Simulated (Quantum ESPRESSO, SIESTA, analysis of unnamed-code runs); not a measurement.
# GaN (P6_3mc):Be_Ga, a ladder of methods on one cell (SIESTA)

Question: at which Fermi levels does Be_Ga in GaN (P6_3mc) change its charge, and how much of the answer depends on the k-points? The model is a cell of 72 host atoms with 1 Ga taken out and 1 Be put in.

Calculated with SIESTA 5.4.2; SIESTA numerical-orbital DFT, PBEsol, DZP basis, PseudoDojo 0.4.1 potentials converted to PSML; charged supercells in a uniform background, point-charge correction with alignment at far sites.

**Measured values to reproduce.**

“Vacancy defect in bulk and at (10overline10) surface of GaN: A combined first-principles theoretical and experimental analysis” (2017, arxiv:1710.05670) quotes from earlier work for GaN, wurtzite (bulk w-GaN, literature, 300 K): band gap (direct gap at Gamma) 3.4 eV [Rounded room-temperature literature value quoted in passing in the theory part].

## Step 1: The structure

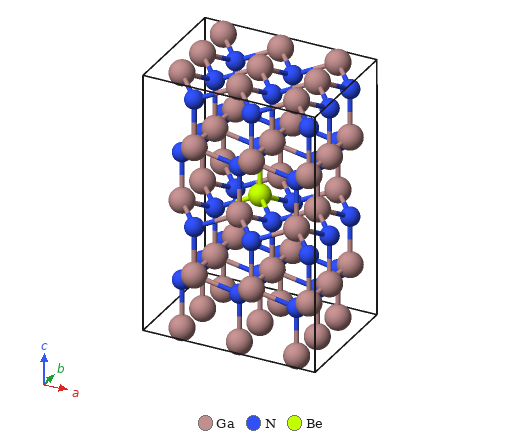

The cell as given, from a free direction (gallium pink, nitrogen blue, beryllium green). Some periodic images of atoms are drawn too.

The cell holds 72 atoms: 35 Ga, 36 N and 1 Be. Its edges and angles: a = 9.608 Å, b = 9.608 Å, c = 10.426 Å, α = 90.0°, β = 90.0°, γ = 120.0°. It derives from GaN (space group P6_3mc). Nearest the centre at fractional (0.444, 0.556, 0.499): Be34 at 0.00 Å, N35 at 1.96 Å, N43 at 1.96 Å, N11 at 1.96 Å, N40 at 1.97 Å, Ga33 at 3.20 Å, Ga37 at 3.20 Å, Ga41 at 3.20 Å.

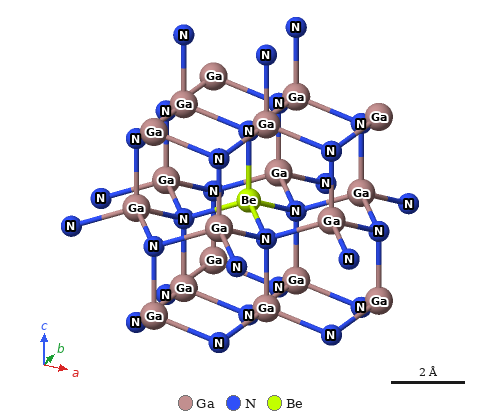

The atoms within 5 Å of the centre.

Coordinates:

```xyz
72
Lattice="9.6085 -0.0017 0.0000 -4.8057 8.3203 0.0000 0.0000 0.0000 10.4264" Properties=species:S:1:pos:R:3 pbc="T T T"
Ga    1.6011    0.9242    2.6012
Ga   -0.0002    1.8487    5.2078
N     1.6011    0.9242    4.5663
N    -0.0002    1.8487    1.9597
Ga    1.6011    0.9242    7.8144
Ga   -0.0002    1.8487   10.4210
N     1.6011    0.9242    9.7795
N    -0.0002    1.8487    7.1729
Ga   -0.0008    3.6976    2.6012
Ga   -1.6021    4.6221    5.2078
N    -0.0008    3.6976    4.5663
N    -1.6021    4.6221    1.9597
Ga   -0.0008    3.6976    7.8144
Ga   -1.6021    4.6221   10.4210
N    -0.0008    3.6976    9.7795
N    -1.6021    4.6221    7.1729
Ga   -1.6027    6.4711    2.6012
Ga   -3.2040    7.3955    5.2078
N    -1.6027    6.4711    4.5663
N    -3.2040    7.3955    1.9597
Ga   -1.6027    6.4711    7.8144
Ga   -3.2040    7.3955   10.4210
N    -1.6027    6.4711    9.7795
N    -3.2040    7.3955    7.1729
Ga    4.8039    0.9236    2.6012
Ga    3.2027    1.8481    5.2078
N     4.8039    0.9236    4.5663
N     3.2027    1.8481    1.9597
Ga    4.8039    0.9236    7.8144
Ga    3.2027    1.8481   10.4210
N     4.8039    0.9236    9.7795
N     3.2027    1.8481    7.1729
Ga    3.2020    3.6971    2.6012
Be    1.6008    4.6215    5.2078
N     3.2020    3.6971    4.5663
N     1.6008    4.6215    1.9597
Ga    3.2020    3.6971    7.8144
Ga    1.6008    4.6215   10.4210
N     3.2020    3.6971    9.7795
N     1.6008    4.6215    7.1729
Ga    1.6001    6.4705    2.6012
Ga   -0.0012    7.3950    5.2078
N     1.6001    6.4705    4.5663
N    -0.0012    7.3950    1.9597
Ga    1.6001    6.4705    7.8144
Ga   -0.0012    7.3950   10.4210
N     1.6001    6.4705    9.7795
N    -0.0012    7.3950    7.1729
Ga    8.0067    0.9231    2.6012
Ga    6.4055    1.8475    5.2078
N     8.0067    0.9230    4.5663
N     6.4055    1.8475    1.9597
Ga    8.0067    0.9231    7.8144
Ga    6.4055    1.8475   10.4210
N     8.0067    0.9230    9.7795
N     6.4055    1.8475    7.1729
Ga    6.4048    3.6965    2.6012
Ga    4.8036    4.6210    5.2078
N     6.4048    3.6965    4.5663
N     4.8036    4.6210    1.9597
Ga    6.4048    3.6965    7.8144
Ga    4.8036    4.6210   10.4210
N     6.4048    3.6965    9.7795
N     4.8036    4.6210    7.1729
Ga    4.8029    6.4699    2.6012
Ga    3.2017    7.3944    5.2078
N     4.8029    6.4699    4.5663
N     3.2017    7.3944    1.9597
Ga    4.8029    6.4699    7.8144
Ga    3.2017    7.3944   10.4210
N     4.8029    6.4699    9.7795
N     3.2017    7.3944    7.1729
```

Screening for the image-charge correction: ε∞ = (5.90, 5.90, 6.09), ε0 = (10.22, 10.22, 11.31), from a response run on this crystal (DFPT, PBEsol, Quantum ESPRESSO) at that run's own cell.

The cell's shortest repeat is 9.6 Å.

The primitive cell was relaxed at this level beforehand, to 46.30 Å³.

The defect-free supercell was relaxed beforehand, from displaced atoms: they ended at most 0.01 Å from the sites they started about, so the symmetric structure holds.

## Step 2: Band edges

Levels are counted from the valence top, which comes from the unit cell, dense mesh; the energy of the host comes from the defect-free supercell at the defects' own k-points, so that the host's part of the sampling error cancels.

The input, host.fdf:

```
SystemName                      GaN
SystemLabel                     host
NumberOfSpecies                 2
NumberOfAtoms                   4
%block ChemicalSpeciesLabel
  1   31 Ga
  2    7 N
%endblock ChemicalSpeciesLabel
LatticeConstant                 1.0 Ang
%block LatticeVectors
     3.202819000    -0.000573000     0.000000000
    -1.601906000     2.773436000     0.000000000
     0.000000000     0.000000000     5.213207000
%endblock LatticeVectors
AtomicCoordinatesFormat         Fractional
%block AtomicCoordinatesAndAtomicSpecies
     0.666630562     0.333369142     0.498961580  1
     0.333369438     0.666630858     0.998961484  1
     0.666630874     0.333369142     0.875909972  2
     0.333369126     0.666630858     0.375910068  2
%endblock AtomicCoordinatesAndAtomicSpecies
%block kgrid.MonkhorstPack
   12   0   0  0.00
    0  12   0  0.00
    0   0   6  0.00
%endblock kgrid.MonkhorstPack
XC.Functional                   GGA
XC.Authors                      PBEsol
PAO.BasisSize                   DZP
PAO.EnergyShift                 0.005 Ry
Mesh.Cutoff                     300 Ry
OccupationFunction              FD
ElectronicTemperature           0.01 eV
MaxSCFIterations                150
SCF.MustConverge                true
SCF.Mixer.Method                Pulay
SCF.Mixer.Weight                0.2
SCF.Mixer.History               10
SCF.DM.Tolerance                1.0e-4
SCF.H.Tolerance                 1.0e-3 eV
WriteForces                     true
Charge.Mulliken                 end
```

The run is started by

```console
OMP_NUM_THREADS=1 siesta host.fdf > host.out
```

Log:

```text
Version         : 5.4.2

                           ***********************
                           *  WELCOME TO SIESTA  *
                           ***********************

[...]
reinit: Reading from file host.fdf

reinit: -----------------------------------------------------------------------
reinit: System Name: GaN
reinit: -----------------------------------------------------------------------
reinit: System Label: host
reinit: -----------------------------------------------------------------------

initatom: Reading input for the pseudopotentials and atomic orbitals ----------
Species number:   1 Atomic number:   31 Label: Ga
Species number:   2 Atomic number:    7 Label: N

[... pseudopotential checks and orbital generation ...]

prinput: Basis input

PAO.BasisType split

%block ChemicalSpeciesLabel
    1   31 Ga                      # Species index, atomic number, species label
    2    7 N                       # Species index, atomic number, species label
%endblock ChemicalSpeciesLabel

%block PAO.Basis                 # Define Basis set
# WARNING: This information might be incomplete!
[...]
(Free)E + p*V (eV/cell)    -4718.4940
Target enthalpy (eV/cell)    -4718.4957
[...]
siesta: Final energy (eV):
siesta:  Band Struct. =    -601.886200
siesta:       Kinetic =    3796.423809
siesta:       Hartree =    1186.711170
siesta:         Exch. =   -1214.545394
siesta:         Corr. =     -78.577134
siesta:   Exch.-corr. =   -1293.122527
siesta:  Ion-electron =   -5855.252930
siesta:       Ion-ion =   -2553.255197
siesta:         Total =   -4718.495676
siesta:         Fermi =      -5.456980
[...]
siesta: Stress tensor (static) (eV/Ang**3):
siesta:    -0.000373    0.000314   -0.000000
siesta:     0.000314   -0.000011    0.000000
siesta:    -0.000000    0.000000    0.000276
[...]
siesta: Cell volume =         46.303160 Ang**3
[...]
siesta: Pressure (static):
siesta:                Solid            Molecule  Units
siesta:           0.00000039          0.00000048  Ry/Bohr**3
siesta:           0.00003586          0.00004448  eV/Ang**3
siesta:           0.05745533          0.07125881  kBar
[...]
mulliken: Qtot =       36.000

Mulliken Atomic Populations:
Atom #   charge [q] valence [e]  Species
     1     0.911995   12.088005  Ga
     2     0.911995   12.088005  Ga
     3    -0.911995    5.911995  N
     4    -0.911995    5.911995  N
 Total     0.000000

Job completed
```

It took 51 s on 1 MPI rank of Arm Neoverse V2, shared host; peak memory 0.25 GiB.

The gap at this level is 1.79 eV.

Test of the sampling: at one point at (¼, ¼, ¼) the host's energy lies 25 meV an atom below its value on the primitive cell's dense mesh, a warning that formation energies at this sampling may be off by tenths of an eV.

[end of part 1 of 3]

[Logs are printed without paths, hosts, clocks, repeated set-up lines and the standing remarks that a program may print on its own settings, such as how far it seeks lower states.]

[Hosts, paths, dates, database ids (printed as entryN), source tags and the programs' standing remarks are cut or masked in the printed files.]

[For some hosts the program warned that the k-mesh of the response run may be too coarse for force constants and the static dielectric constant; such warnings are not shown here.]

[Charge tables in the logs are Mulliken or Hirshfeld populations, whose sizes and signs can differ; where basis functions stand at a vacancy, SIESTA counts their charge against the missing atom's valence.]

[In relaxation paths of CP2K, step 0 can be the structure after the first move, since the trajectory file begins there, and the last row can be the final structure solved once more.]

[This study's Quantum ESPRESSO runs used version 7.5.]
